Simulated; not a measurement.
# AlPt with Au on a Pt site: unfolded bands, part 2 of 2

How much of the parent's band structure survives the defect in AlPt with Au on a Pt site? Spin–orbit coupling is left out of the bands throughout.

DFT, LDA, plane-wave PAW, default files, scalar-relativistic.

So far. Step 2 (The host crystal): At this lattice the functional leaves a pressure of -9.8 GPa, which narrows the bands against the functional's own equilibrium. At the Fermi level the DOS is 0.69 states/eV a cell, and on the broadened curves Pt 5d holds 42 % of the total there.

## 4. Effective bands

The supercell folds the bands of 8 small cells together. Projecting each state on the small cell's wave vectors undoes that and gives the initial-state part of what angle-resolved photoemission maps, without matrix elements.

input.yaml

```yaml
crystal:
  lattice:
    - [6.183092, 0.0, 0.0]
    - [0.0, 6.183092, 0.0]
    - [0.0, 0.0, 6.183092]
  atoms:
    - { symbol: Pt, position: [0.25, 0.25, 0.25] }
    - { symbol: Pt, position: [0.25, 0.25, 0.75] }
    - { symbol: Pt, position: [0.25, 0.75, 0.25] }
    - { symbol: Pt, position: [0.25, 0.75, 0.75] }
    - { symbol: Au, position: [0.75, 0.25, 0.25] }
    - { symbol: Pt, position: [0.75, 0.25, 0.75] }
    - { symbol: Pt, position: [0.75, 0.75, 0.25] }
    - { symbol: Pt, position: [0.75, 0.75, 0.75] }
    - { symbol: Al, position: [0.0036793473, -0.0036793473, -0.0036793473] }
    - { symbol: Al, position: [0.0036793473, -0.0036793473, 0.5036793473] }
    - { symbol: Al, position: [0.0036793473, 0.5036793473, -0.0036793473] }
    - { symbol: Al, position: [0.0036793473, 0.5036793473, 0.5036793473] }
    - { symbol: Al, position: [0.4963206527, -0.0036793473, -0.0036793473] }
    - { symbol: Al, position: [0.4963206527, -0.0036793473, 0.5036793473] }
    - { symbol: Al, position: [0.4963206527, 0.5036793473, -0.0036793473] }
    - { symbol: Al, position: [0.4963206527, 0.5036793473, 0.5036793473] }
kpoints:
  mp_grid: { grid: [6, 6, 6] }
scf:
  occupations: { method: fermi_dirac, width: 0.05 }
  n_extra_bands: 18
hamiltonian:
  xc: lda
  pseudopotentials: { kind: paw }
output:
  forces: true
  stress: true
  dos:
    projected: true
    de: 0.05
    e_range: [-30, 12]
    method: { smearing: { sigma: 0.1, scheme: gaussian } }
  eigenstates:
    kpoints:
      - [0.0, 0.0, 0.0]
      - [0.0, 0.16666667, 0.0]
      - [0.0, 0.33333333, 0.0]
      - [0.0, 0.5, 0.0]
      - [0.0, -0.33333333, 0.0]
      - [0.0, -0.16666667, 0.0]
      # [... 31 more points ...]
      - [0.0, 0.0, 0.33333333]
      - [0.0, 0.0, 0.16666667]
    e_range: [-9.0, 4.0]
    unfold: { supercell_matrix: [[2, 0, 0], [0, 2, 0], [0, 0, 2]] }
```

The run is started by

```sh
dft run input.yaml --threads 4 --pin off --max-ram 12288MiB --backend cpu --events-out ev --progress --plain --runs-dir out
```

Numbers of over 12 decimals in the logs are rounded to 6 here.

What it wrote:

```text
[...]
Crystal: 16 atoms, lattice volume = 236.383 Å³
Basis set: ecut = 420 eV, 4625 PW (Γ)
Bands: 103, of which v1, the nominal top of the filled ones, is band 85 counted from 1 (84 counted from 0)
Symmetry: 48 space group operations
[...]
k-points: 20 of 216
[...]
SCF iter   1: F=—  HF=-102696.714217 eV  |F-HF|=—  |Δ(HF+E_count)|=         —  Δρ=4.54e-3  dr2=3.83e-2  ethr=1.77e-3  ⟨swp⟩=5.5  Hψ=7592  notcnv=0  defer=58
[...]
SCF iter   8: F=-102696.708869 eV  HF=-102696.708869 eV  |F-HF|=4.42e-9  |Δ(HF+E_count)|=   2.44e-8  Δρ=1.99e-6  dr2=7.99e-9  ethr=5.92e-11  ⟨swp⟩=11.2  Hψ=8678  notcnv=0
SCF 1 converged in 8 iterations: F = -102696.708869 eV  dr2 = 7.99e-9
[...]
NSCF: frozen V_eff on 39 k-points
SCF converged after 8 iterations
Free energy (F): -102696.708869 eV
[...]
Internal energy: -102696.670045 eV  (E = F + TS)
E sigma→0 (E₀):  -102696.689457 eV
Entropy (-TS):   -0.038824 eV (-2.427 meV/atom)
Fermi energy:    16.767506 eV
[...]
--- Forces (eV/Å), atoms counted from 1 ---
  atom   1  Pt    -0.00000000    -0.00000000     0.00000000
  atom   2  Pt    -0.00000000     0.00000000    -0.00000000
  atom   3  Pt     0.00000000    -0.00000000    -0.00000000
  atom   4  Pt     0.00000000     0.00000000    -0.00000000
  atom   5  Au    -0.00000000     0.00000000     0.00000000
  atom   6  Pt    -0.00000000    -0.00000000    -0.00000000
  atom   7  Pt    -0.00000000    -0.00000000    -0.00000000
  atom   8  Pt     0.00000000     0.00000000    -0.00000000
  atom   9  Al    -0.03557688     0.03557688     0.03557688
  atom  10  Al    -0.03557688     0.03557688    -0.03557688
  atom  11  Al    -0.03557688    -0.03557688     0.03557688
  atom  12  Al    -0.03557688    -0.03557688    -0.03557688
  atom  13  Al     0.03557688     0.03557688     0.03557688
  atom  14  Al     0.03557688     0.03557688    -0.03557688
  atom  15  Al     0.03557688    -0.03557688     0.03557688
  atom  16  Al     0.03557688    -0.03557688    -0.03557688
  max |Σ_I F_I| component: 6.94e-18 eV/Å
--- Stress (GPa, compression-positive) ---
       -7.344586      -0.000000       0.000000
       -0.000000      -7.344586       0.000000
        0.000000       0.000000      -7.344586
  P = ⅓ Tr σ = -7.3446 GPa (-73.446 kbar)
--- Band table (eV; the first three rows and the last of 20) ---
  k-point 0: bands = [... 81 lower, 15.3017, 15.6448, 15.6448, 15.6996, 17.1417, 17.3105, 17.4829, 17.4829, ... 14 higher]
  k-point 1: bands = [... 81 lower, 15.4505, 15.6461, 15.6585, 15.7305, 17.3564, 17.4260, 17.7864, 17.9334, ... 14 higher]
  k-point 2: bands = [... 81 lower, 15.5599, 15.6880, 15.7005, 16.0347, 17.1549, 17.1549, 17.4793, 17.8121, ... 14 higher]
  k-point 19: bands = [... 81 lower, 19.0432, 19.0432, 19.1694, 19.1694, 19.3438, 19.3790, 19.3790, 19.3790, ... 14 higher]
```

Wall time 15 s (4 threads of AMD EPYC 9R14 (Zen 4), shared host); peak memory 1.3 GiB.

This step gave:

```
pressure                                       : -7.345 GPa
share of occupied states in no projected shell : 0.0108 of the occupied states in the window
DOS at the Fermi level                         : 4.675 states/eV/cell
```

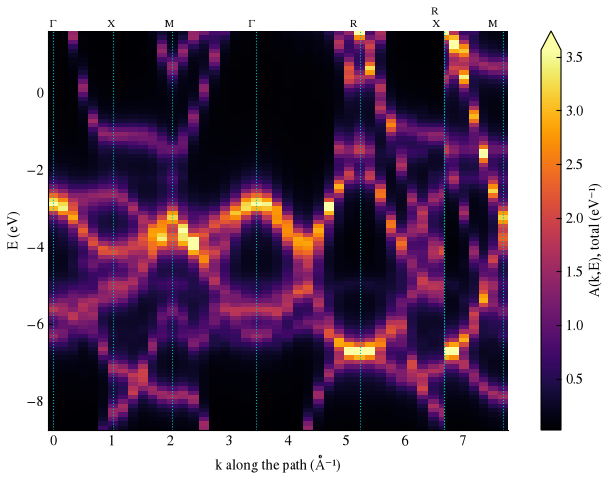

A(k,E), total over k along the path and E. Zero: Fermi level.

Peaks of A(k,E) at the labelled points: for each region the eleven nearest the zero at most, each over 6 % of that point's highest, less those above the energy where the solved bands run out; weight and spread sum the levels within three half widths or 0.3 eV, so near peaks share levels. Peaks of the spectral function:

| point | weight on | E (eV) | A (1/eV) | weight near the peak | rms spread of levels (eV) |
| --- | --- | --- | --- | --- | --- |
| Γ | total | -6.3 | 1.483 | 0.848 | 0.063 |
| Γ | total | -5.62 | 1.806 | 1.145 | 0.095 |
| Γ | total | -2.9 | 3.911 | 2.801 | 0.108 |
| X | total | -8.3 | 1.498 | 1.005 | 0.08 |
| X | total | -7.16 | 1.69 | 1.029 | 0.073 |
| X | total | -6.32 | 0.372 | 0.137 | 0.182 |
| X | total | -5 | 1.744 | 1.481 | 0.178 |
| X | total | -4.12 | 2.147 | 1.377 | 0.082 |
| X | total | -2.64 | 1.516 | 1.113 | 0.173 |
| X | total | -1.1 | 1.402 | 0.88 | 0.062 |
| M | total | -7.88 | 1.598 | 0.984 | 0.02 |
| M | total | -6.3 | 0.626 | 0.636 | 0.316 |
| M | total | -5.68 | 1.172 | 0.729 | 0.102 |
| M | total | -4.96 | 0.744 | 0.366 | 0.145 |
| M | total | -3.76 | 2.366 | 3.604 | 0.334 |
| M | total | -3.24 | 3.2 | 3.029 | 0.263 |
| M | total | -2.24 | 0.812 | 0.349 | 0.03 |
| M | total | -1.48 | 1.112 | 0.65 | 0.08 |
| M | total | 0.68 | 1.418 | 0.994 | 0.082 |
| R | total | -6.74 | 4.491 | 2.834 | 0.038 |
| R | total | -4.96 | 0.346 | 0.174 | 0.068 |
| R | total | -2.22 | 1.052 | 0.556 | 0.017 |
| R | total | -1.48 | 1.959 | 1.409 | 0.153 |
| R | total | 0.38 | 1.746 | 1.002 | 0.028 |

The DOS has structure finer than the step of the table below, so its rows give means over 1 eV, whole bins alone (the curve runs from -13.4 to 2.48 eV). Peaks (eV: height): total -6.1: 18.6, -5.0: 19.2, -3.3: 27.5, -1.0: 11.3; Pt 5d -7.7: 4.00, -5.2: 14.2, -3.3: 22.7, -1.0: 7.68; Al 3p -6.1: 3.24, -4.2: 2.75, -3.7: 2.78, -3.3: 3.06; Au 5d -7.6: 1.77, -6.1: 7.49, -5.0: 3.28; Al 3s -7.8: 2.84, -7.3: 2.60, 1.5: 2.11, 2.3: 3.46.

* holds the states left over by the projection beside any projected weight of its own, shared among the starred shells. The DOS by E, zero at the Fermi level; means over each step; 7 of 9 lines; values in states/eV/cell:

| E (eV) | total | Pt 5d | Al 3p | Au 5d | Al 3s | Pt 6s | Pt 6p* |
| --- | --- | --- | --- | --- | --- | --- | --- |
| -12 | 0.0919 | 3.0e-5 | 0.00508 | 0 | 0.0342 | 0.0457 | 1.2e-4 |
| -11 | 1.12 | 0.00529 | 0.221 | 9.9e-4 | 0.374 | 0.451 | 0.00475 |
| -10 | 2.01 | 0.0480 | 0.646 | 0.0109 | 0.596 | 0.584 | 0.0171 |
| -9 | 2.97 | 0.228 | 1.11 | 0.0562 | 0.804 | 0.632 | 0.0339 |
| -8 | 6.96 | 2.00 | 1.65 | 0.812 | 1.75 | 0.590 | 0.0633 |
| -7 | 7.19 | 2.54 | 1.43 | 1.35 | 1.42 | 0.337 | 0.0592 |
| -6 | 15.4 | 7.12 | 2.74 | 3.95 | 0.657 | 0.666 | 0.109 |
| -5 | 15.8 | 11.5 | 1.97 | 1.73 | 0.225 | 0.188 | 0.124 |
| -4 | 22.9 | 18.7 | 2.42 | 0.870 | 0.206 | 0.414 | 0.218 |
| -3 | 17.1 | 14.1 | 1.87 | 0.354 | 0.155 | 0.279 | 0.265 |
| -2 | 3.85 | 2.25 | 0.870 | 0.232 | 0.0704 | 0.194 | 0.154 |
| -1 | 7.22 | 4.32 | 1.68 | 0.165 | 0.315 | 0.468 | 0.178 |
| 0 | 4.89 | 1.76 | 1.83 | 0.0843 | 0.571 | 0.276 | 0.284 |
| 1 | 4.67 | 0.922 | 1.45 | 0.0552 | 0.881 | 0.763 | 0.412 |

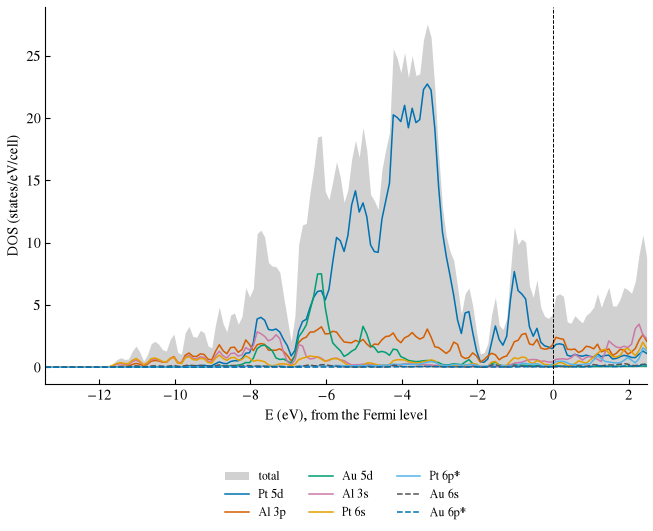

DOS, plotted against E.

This run's widths, added to any smearing of the DOS itself: Gaussian 0.1 eV, Lorentzian 0.1 eV plus 0.08 an eV of depth. The intensity by binding energy, zero at the Fermi level; values in % of the maximum within 13 eV:

| binding energy (eV) | 21.2 eV | 40.8 eV | 250 eV | 1486.7 eV | 5950 eV |
| --- | --- | --- | --- | --- | --- |
| 0 | 6.80 | 6.88 | 13.7 | 7.02 | 7.07 |
| 2 | 16.1 | 16.3 | 20.7 | 16.4 | 16.6 |
| 4 | 95.4 | 96.0 | 96.7 | 96.1 | 96.2 |
| 6 | 49.4 | 53.9 | 67.4 | 54.5 | 55.2 |
| 8 | 14.0 | 15.0 | 38.3 | 16.1 | 16.4 |
| 10 | 2.04 | 2.14 | 13.1 | 2.79 | 3.23 |
| 12 | - | 0.727 | 2.86 | 0.878 | 0.988 |

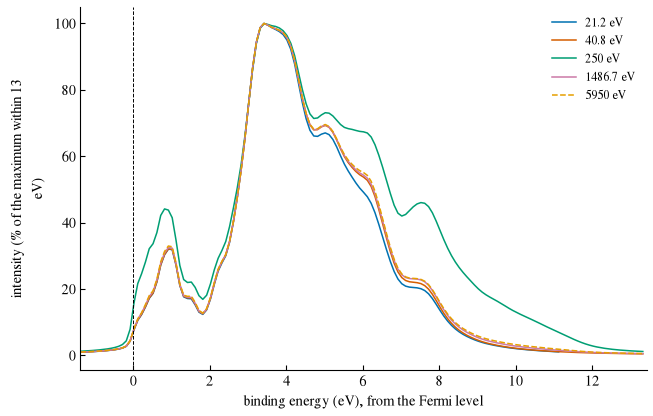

Intensity, plotted against binding energy.

Maxima picked by a test of local sharpness, so broad peaks and shoulders can be missing; peaks within 0.45 eV of a curve's cut are left out. Valence peaks, by row:

| photon energy (eV) | binding energy (eV) | height (% of the maximum within 13 eV) | main shell | its share (%) |
| --- | --- | --- | --- | --- |
| 21.2 | 5 | 67.02 | Pt 5d | 87.19 |
| 21.2 | 3.45 | 100 | Pt 5d | 96.92 |
| 21.2 | 1 | 32.43 | Pt 5d | 95.7 |
| 40.8 | 5 | 69.29 | Pt 5d | 83.52 |
| 40.8 | 3.45 | 100 | Pt 5d | 95.99 |
| 40.8 | 1 | 32.5 | Pt 5d | 94.56 |
| 250 | 7.55 | 46.06 | Al 3s | 42.28 |
| 250 | 5.05 | 73.17 | Pt 5d | 66.37 |
| 250 | 3.45 | 100 | Pt 5d | 80.55 |
| 250 | 0.85 | 44.16 | Pt 5d | 55.41 |
| 1487 | 5 | 69.36 | Pt 5d | 83.2 |
| 1487 | 3.45 | 100 | Pt 5d | 95.73 |
| 1487 | 1 | 32.88 | Pt 5d | 93.2 |
| 5950 | 5 | 69.55 | Pt 5d | 82.6 |
| 5950 | 3.45 | 100 | Pt 5d | 95.29 |
| 5950 | 1 | 33.31 | Pt 5d | 91.59 |

The intensity has structure finer than the step of the table below, so its rows give means over 1 eV, whole bins alone (the curve runs from -13.4 to 1.38 eV). Peaks (eV: height): Pt L-beta5 -4.0: 100.0; Au L-beta5 -5.9: 100.0; Al K-beta -5.9: 99.9, -0.7: 79.8; Al L2,3 -7.6: 99.9, -0.5: 33.0.

Shapes are the site's partial DOS without matrix elements, which overweights lines from ligand s bands. Intensity against emission energy less the core level's binding energy, zero at the Fermi level; means over each step; values in % of the unpolarised maximum:

| emission energy less the core level's binding energy (eV) | Pt L-beta5 | Au L-beta5 | Al K-beta | Al L2,3 |
| --- | --- | --- | --- | --- |
| -12 | 15.6 | 22.7 | 6.28 | 6.98 |
| -11 | 20.2 | 30.2 | 14.5 | 19.6 |
| -10 | 26.7 | 41.1 | 28.8 | 32.4 |
| -9 | 35.9 | 56.1 | 46.3 | 47.4 |
| -8 | 48.3 | 74.4 | 62.2 | 83.0 |
| -7 | 63.5 | 91.3 | 72.6 | 73.7 |
| -6 | 80.1 | 99.3 | 97.0 | 41.2 |
| -5 | 94.0 | 94.5 | 91.6 | 18.9 |
| -4 | 99.4 | 80.8 | 96.5 | 14.0 |
| -3 | 92.9 | 64.3 | 78.7 | 10.4 |
| -2 | 77.8 | 49.5 | 51.0 | 5.93 |
| -1 | 61.0 | 37.6 | 68.3 | 18.5 |
| 0 | 45.9 | 28.4 | 41.1 | 15.1 |

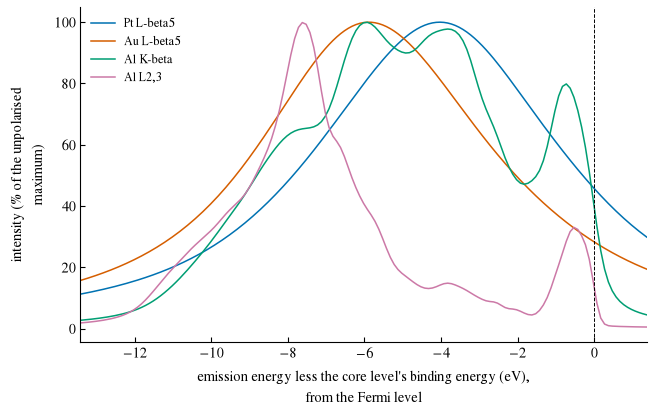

Intensity against emission energy less the core level's binding energy.

Window up to 2.5 eV. Shell moments, by row:

| element | shell | occupied states an atom | centre of occupied part (eV) | rms width of occupied part (eV) | centre up to the window's top (eV) | rms width up to the window's top (eV) |
| --- | --- | --- | --- | --- | --- | --- |
| Pt | 6s | 0.7146 | -6.472 | 3.278 | -3.985 | 4.648 |
| Pt | 6p* | 0.1873 | -3.728 | 2.38 | -1.058 | 3.174 |
| Pt | 5d | 9.116 | -4.127 | 1.649 | -3.916 | 1.925 |
| Au | 6s | 0.8157 | -6.483 | 3.265 | -4.021 | 4.625 |
| Au | 6p* | 0.1823 | -3.676 | 2.339 | -1.005 | 3.133 |
| Au | 5d | 9.58 | -5.677 | 1.475 | -5.557 | 1.723 |
| Al | 3s | 0.8564 | -7.063 | 2.627 | -4.108 | 4.664 |
| Al | 3p | 2.179 | -4.993 | 2.722 | -3.803 | 3.485 |

The spectra weight each projected shell by its atomic cross section (Dirac–Hartree–Slater) and angular factor, for unpolarised light with the analyser at 90° from the beam. Broadening, on top of any smearing of the DOS itself: a Gaussian of 0.1 eV and a Lorentzian of 0.1 eV plus 0.08 times the binding energy (full widths), Fermi edge at 77 K. Curves are cut 10 eV under the photon energy, above any shell that the free atom's threshold puts out of reach, or at the lower edge of the window: 11.2 eV at 21.2 eV, 13.4 eV at 40.8 eV, 13.4 eV at 250 eV, 13.4 eV at 1486.7 eV and 13.4 eV at 5950 eV. A star in tables and legends marks shells that hold the states left over by the projection (1.1 % of the filled ones), a stand-in for orbitals that the files don't project on. Dipole terms alone, which is rough above 3 keV; no background, satellites or final-state effects.

How the area divides among the shells (%):

| shell | 21.2 eV | 40.8 eV | 250 eV | 1486.7 eV | 5950 eV |
| --- | --- | --- | --- | --- | --- |
| Pt 6s | 0.1 | 0.0 | 2.9 | 0.9 | 2.1 |
| Pt 5d | 87.9 | 84.6 | 54.1 | 83.2 | 82.1 |
| Au 5d | 10.7 | 13.9 | 8.7 | 13.7 | 14.0 |
| Al 3s | 0.6 | 0.6 | 15.5 | 1.6 | 1.2 |
| Al 3p | 0.4 | 0.8 | 18.3 | 0.4 | 0.1 |

Cross sections used, in Mb an electron:

| shell | 21.2 eV | 40.8 eV | 250 eV | 1486.7 eV | 5950 eV |
| --- | --- | --- | --- | --- | --- |
| Pt 6s | 0.067 | 0.012 | 0.0033 | 2.6e-4 | 2.4e-5 |
| Pt 5d | 3.6 | 3.1 | 0.0081 | 0.0022 | 8.3e-5 |
| Au 5d | 3.0 | 3.4 | 0.0086 | 0.0024 | 9.5e-5 |
| Al 3s | 0.15 | 0.15 | 0.012 | 3.5e-4 | 1.0e-5 |
| Al 3p | 0.070 | 0.10 | 0.0061 | 4.0e-5 | 3.1e-7 |

States with weight above 0.08 nearest the zero at Γ of the zone, within the window kept, -8.9 to 1.5 eV (levels that the program groups as degenerate share a row):

| E (eV) | weight, total |
| --- | --- |
| -6.31 | 0.83 |
| -5.63 | 0.99 |
| -5.35 | 0.16 |
| -4.96 | 0.12 |
| -2.90 | 2.24 |
| -2.63 | 0.56 |

States with weight above 0.08 nearest the zero at X of the zone, within the window kept, -8.9 to 1.5 eV (levels that the program groups as degenerate share a row):

| E (eV) | weight, total |
| --- | --- |
| -5.35 | 0.55 |
| -5.06 | 0.33 |
| -4.96 | 0.59 |
| -4.14 | 0.96 |
| -4.02 | 0.38 |
| -2.90 | 0.17 |
| -2.63 | 0.81 |
| -2.23 | 0.13 |
| -1.12 | 0.53 |
| -1.07 | 0.33 |

States with weight above 0.08 nearest the zero at M of the zone, within the window kept, -8.9 to 1.5 eV (levels that the program groups as degenerate share a row):

| E (eV) | weight, total |
| --- | --- |
| -4.96 | 0.31 |
| -4.02 | 0.61 |
| -3.76 | 0.96 |
| -3.30 | 1.00 |
| -3.16 | 1.00 |
| -2.23 | 0.35 |
| -1.49 | 0.28 |
| -1.47 | 0.33 |
| 0.54 | 0.33 |
| 0.71 | 0.66 |

States with weight above 0.08 nearest the zero at R of the zone, within the window kept, -8.9 to 1.5 eV (levels that the program groups as degenerate share a row):

| E (eV) | weight, total |
| --- | --- |
| -6.74 | 2.81 |
| -4.96 | 0.17 |
| -2.23 | 0.56 |
| -1.49 | 1.09 |
| -1.12 | 0.32 |
| 0.37 | 0.99 |

The largest force component on a free atom is 0.036 eV/Å, a little over the usual target of 0.03 eV/Å. At the Fermi level the DOS is 4.67 states/eV a cell, and on the broadened curves Al 3p holds 42 % of the total there.

## 5. Summary of results

```json
{
  "least gap of the main run, on its meshes and path": "under 0.05 eV or none",
  "weight of the stored levels near the edges (6 eV each way at most) held by levels of under half a state": "43 %, in 12.5 levels a point",
  "strongest listed peak within 13 eV of the zero, at 1486.7 eV": "3.5 eV binding, mostly Pt 5d",
  "strongest listed peak within 13 eV of the zero, at 21.2 eV": "3.5 eV binding, mostly Pt 5d",
  "Pt 5d centre of the filled part": "-4.13 eV (9.1 states an atom)"
}
```

In AlPt with Au on a Pt site, 37 % of the unfolded weight of the stored levels near the edges (6 eV each way at most) lies in levels of weight 0.8 or more, which follow one band of the small cell, and 43 % in levels under 0.5; close or degenerate levels can share a band's weight without a visible splitting, and the cell has no clear gap on its mesh. At 21.2 eV the valence spectrum has its highest listed peaks within 10.8 eV at 1.0 eV (Pt 5d), 3.5 eV (Pt 5d) and 5.0 eV (Pt 5d). At 1486.7 eV the valence spectrum has its highest listed peaks within 13 eV at 1.0 eV (Pt 5d), 3.5 eV (Pt 5d) and 5.0 eV (Pt 5d). The shell named is the one with most of the intensity, cross sections included, not always the one with most states there. The structure comes from a computed Materials Project entry, not from a measurement. Semilocal functionals put filled localised shells such as Au 5d too near the top of the filled states. Spin–orbit coupling is left out, which matters for the heavy atoms here. Point labels of the unfolded spectra are those of the small cell's ideal zone; band tables of other cells use their own zones, and a strained cell shifts the points a little. One cell of 16 atoms and one direction of each star were sampled; over many such cells the split levels would merge into broadened bands.

[Logs are printed without paths, hosts, clocks, repeated set-up lines and the standing remarks that a program may print on its own settings, such as how far it seeks lower states.]

[Hosts, paths, dates, database ids (printed as entryN), source tags and the programs' standing remarks are cut or masked in the printed files.]

[Maps of the electrostatic potential energy from the program leave out the sawtooth potential of an applied field or a dipole correction, so their vacuum need not be flat; work functions include it.]
